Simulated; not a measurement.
# Ge2H (quartet): trial inputs and their diagnosis at a displaced geometry (v1)

2 inputs are run for Ge2H (quartet) as typed; the log has to tell whether the result can be used and what must change.

Method: the settings change from run to run; program: unnamed code, Gaussian basis.

23 further runs of the same task are left out: 10 that didn't finish, 13 set aside as unsound or not needed.

## Step 1: The geometry

The geometry is a PBE0/def2-TZVP stationary point (not a proven minimum) with its atoms shifted at random (size 0.040 Å). No spin-orbit coupling is included. The filled d shell of Ge may be among the frozen orbitals whatever the setting's name suggests; the logs give the count.

3 atoms, charge 0, spin multiplicity 4.

Atoms are counted from 1 here; the program's logs count them from 0.

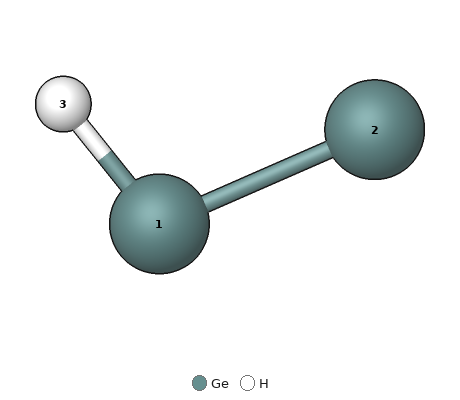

The geometry (germanium teal, hydrogen white); atoms are numbered from 1 in the order of the file.

## Step 2: Input 1

Contents of in.yaml:

```yaml
crystal:
  periodic: [false, false, false]
  atoms:
    - {symbol: Ge, position_ang: [0.000047, -0.018284, 0.648311]}
    - {symbol: Ge, position_ang: [-0.000394, 0.007131, -0.660626]}
    - {symbol: H, position_ang: [0.024989, 0.803776, 0.887517]}
basis:
  gaussian: {orbitals: cc-pVDZ}
magnetization: {spin_polarized: false, initial_magnetization: 3}
correlation: {active_space: {window: {electrons: 13, orbitals: 8}, states: [{multiplicity: 4, weights: [1, 1, 0.5, 0.5]}]}}
scf: {lower_state_search: off}
```

Run with:

```
> dft run in.yaml --threads 1 --pin off --events-out ev --progress --plain --max-ram 2393MiB
```

The log of the run:

```text
Functional definition: HF
  name "HF"
  cite "Fock, Z. Phys. 61, 126 (1930) doi:10.1007/BF01340294"
  parent pbe
  exchange = exact_x
  correlation = 0
these checks for a lower state are left out or cut short: stability, starts, cluster_reference, orbital_swaps, neighbouring_geometries, increment
1174 factors; integrals over basis functions are off by at most 2.3e-7 eV
mean field evaluation 1: about -112908.4680 eV, gradient 1.1e1 eV
mean field evaluation 2: about -112908.4892 eV, gradient 1.1e1 eV
mean field evaluation 4: about -112909.2456 eV, gradient 1.3e0 eV
mean field evaluation 8: about -112909.2641 eV, gradient 6.5e-4 eV
mean field -112909.26407191 eV, -4149.3389219947 hartree, gradient 4.5e-6 eV, S^2 3.750000; 0 other end points of the search recorded, 0 dependent functions left out
reference -112909.26407191 eV, -4149.3389219947 hartree; 34, 31 occupied and 25, 28 virtual orbitals, 1174 factors
state -112910.03819708 eV, -4149.3673705701 hartree
state -112909.24668447 eV, -4149.3382830182 hartree
state -112905.21255748 eV, -4149.1900315857 hartree
state -112904.92637363 eV, -4149.1795145233 hartree
Total energy: -112908.11811570 eV, -4149.2968088809 hartree
Checks for a lower state left out: stability, starts, cluster_reference, orbital_swaps, neighbouring_geometries, increment
```

It took 4 s on 1 thread of Arm Neoverse V2, shared host.

What is wrong: The run converged, which proves nothing about the input. The coordinates are scaled by the bohr-ångström factor. The shortest distance is 0.86 Å, against 1.62 Å in the geometry of step 1. Its energy belongs to another geometry. To mend it, restore the coordinates in ångström.

## Step 3: Input 2

Contents of in.yaml:

```yaml
crystal:
  periodic: [false, false, false]
  atoms:
    - {symbol: Ge, position_ang: [0.000089, -0.034550, 1.225078]}
    - {symbol: Ge, position_ang: [-0.000744, 0.013475, -1.248349]}
    - {symbol: H, position_ang: [0.047220, 1.518852, 1.677092]}
basis:
  gaussian: {orbitals: cc-pVDZ}
magnetization: {spin_polarized: false, initial_magnetization: 3}
correlation: {method: sc_nevpt2, electrons: outside_noble_gas, active_space: {window: {electrons: 9, orbitals: 2}}}
accuracy: high
scf: {lower_state_search: light}
```

Launched as before.

The log of the run:

```text
Functional definition: HF
  name "HF"
  cite "Fock, Z. Phys. 61, 126 (1930) doi:10.1007/BF01340294"
  parent pbe
  exchange = exact_x
  correlation = 0
1172 factors; integrals over basis functions are off by at most 4.4e-9 eV
mean field evaluation 1: about -112959.0163 eV, gradient 6.3e0 eV
mean field evaluation 2: about -112959.0247 eV, gradient 6.3e0 eV
mean field evaluation 4: about -112959.4855 eV, gradient 9.3e-1 eV
mean field evaluation 8: about -112959.4948 eV, gradient 1.8e-2 eV
mean field evaluation 16: about -112958.1582 eV, gradient 6.9e0 eV
mean field evaluation 32: about -112959.4906 eV, gradient 4.5e-1 eV
mean field evaluation 64: about -112958.7487 eV, gradient 3.3e-5 eV
mean field -112959.49479021 eV, -4151.1848668447 hartree, gradient 3.0e-8 eV, S^2 3.750000; 8 other end points of the search recorded, 0 dependent functions left out
reference -112959.49479021 eV, -4151.1848668447 hartree; 34, 31 occupied and 25, 28 virtual orbitals, 1172 factors
Error: 9 electrons in 2 orbitals form no window around the highest filled level of the reference
```

It took 4.6 s on 1 thread of Arm Neoverse V2, shared host.

What is wrong: The run stopped with an error. The active window can't be built from these electrons and orbitals. Cure: choose counts that fit the spin, the electrons and the basis.

## Step 4: Summary

```
input                 level                ended                                                               cause   time
    1  CASSCF(13,8)/cc-pVDZ            converged              the coordinates are scaled by the bohr-ångström factor    4 s
    2   NEVPT2(9,2)/cc-pVDZ  stopped by an error  the active window can't be built from these electrons and orbitals  4.6 s
```

1 converged, 1 stopped by an error. The input that converges on a wrong geometry or spin is the dangerous one: no error points at it, so geometry and ⟨S²⟩ have to be checked.
